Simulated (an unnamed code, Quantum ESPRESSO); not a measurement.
# BP: heat capacity C_V against temperature, fitted and tested on a withheld row

System: BP, 1 B and 1 P in the cell, space group F-43m. Cell as run: a = 3.173, b = 3.173, c = 3.173 Å, angles 60.0, 60.0, 60.0°, 2 atoms.

Method: DFT LDA, scalar-relativistic, plane waves, PseudoDojo norm-conserving pseudopotentials (Quantum ESPRESSO 7.5). Settings shared by all rows: cutoff 76 Ry, 12×12×12 k-mesh, fixed occupations, 4×4×4 q-mesh, acoustic sum rule “crystal”, DOS mesh 17×17×17. QE PseudoDojo and the unnamed code, PAW differ by 1.2 cm⁻¹ in the root mean square and by 2.2 cm⁻¹ at most, 0.3 % of the highest mode compared (acoustic modes at Γ left out; ph.x's values are those before the sum rule). These are harmonic frequencies at zero temperature: anharmonic shifts and linewidths and thermal expansion are left out.

Harmonic thermodynamic functions per atom, summed over the density of states scaled to three modes an atom; melting is ignored.

Results; the value marked ? is withheld:

| temperature (K) | heat capacity C_V (J/mol-atom/K) |
| --- | --- |
| 0 | 0.00 |
| 50 | 0.37 |
| 100 | 2.91 |
| 200 | 9.35 |
| 300 | 14.48 |
| 400 | 17.83 |
| 500 | 19.92 |
| 600 | 21.25 |
| 700 | 22.13 |
| 800 | ? |
| 900 | 23.17 |
| 1000 | 23.49 |

Fit the rows given and predict the heat capacity C_V at temperature = 800 K.

**Law.** At high temperature the harmonic heat capacity approaches 3R as C_V = 3R (1 − Θ²/20T²), a straight line in 1/T², with Θ the second-moment Debye temperature. Only rows above 0.85 × 3R are used. In symbols, C_V = c0 + c1 (10⁴/T²), with heat capacity C_V in J/mol-atom/K.

**Fit.** Least squares on 4 rows: the means are 0.017633 for 10⁴/T² and 22.51 for the value; the sums about the means are Sxx = 1.9684e-4 and Sxy = -0.024807. So c1 = Sxy/Sxx = -126.028 and c0 = 22.51 − c1 × 0.017633 = 24.7323.

| temperature (K) | 10⁴/T² | computed | fit | computed − fit |
| --- | --- | --- | --- | --- |
| 600 | 0.027778 | 21.25 | 21.231 | 0.019 |
| 700 | 0.020408 | 22.13 | 22.160 | -0.030 |
| 900 | 0.012346 | 23.17 | 23.176 | -0.006 |
| 1000 | 0.01 | 23.49 | 23.472 | 0.018 |

The intercept, 24.73, stands against 3R = 24.94 J/(mol K). From the slope, Θ = √(−20 × 10⁴ c1 / c0) = 1010 K. The 1/T⁴ term that the line leaves out flattens the slope, so this Θ is somewhat low.

**Prediction.** At temperature = 800 K, 10⁴/T² = 0.015625, so the law predicts 22.763 J/mol-atom/K. The computed value is 22.74 J/mol-atom/K, 0.023 below the prediction (0.1 % of it). The row lies between fitted rows, so this is an interpolation. The miss is about equal to the rms residual of the fit, 0.020.

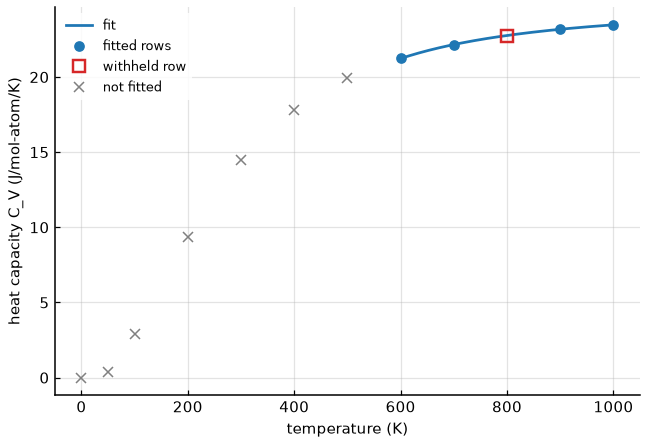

The rows, the fitted law and the withheld row.

Wall times in the study that this comes from, which may hold more runs than are used here (LDA, BP, 2 atoms, k-mesh 12×12×12, cutoff 76 Ry), on shared hosts:

| program | run | q-mesh | hardware | wall time |
| --- | --- | --- | --- | --- |
| Quantum ESPRESSO's pw.x | SCF | – | 8 MPI ranks of Intel Xeon at 2.70GHz | 5.7 s |
| Quantum ESPRESSO's ph.x | phonons by linear response | 4×4×4 | 8 MPI ranks of Intel Xeon at 2.70GHz | 26 min |
| Quantum ESPRESSO's matdyn.x | phonon density of states | 4×4×4 | 1 thread of Intel Xeon at 2.70GHz | 12 s |

Each time is that of one step. Some steps read the files of earlier runs, which need not all be listed here.

[Hosts, paths, dates, database ids (printed as entryN), source tags and the programs' standing remarks are cut or masked in the printed files.]
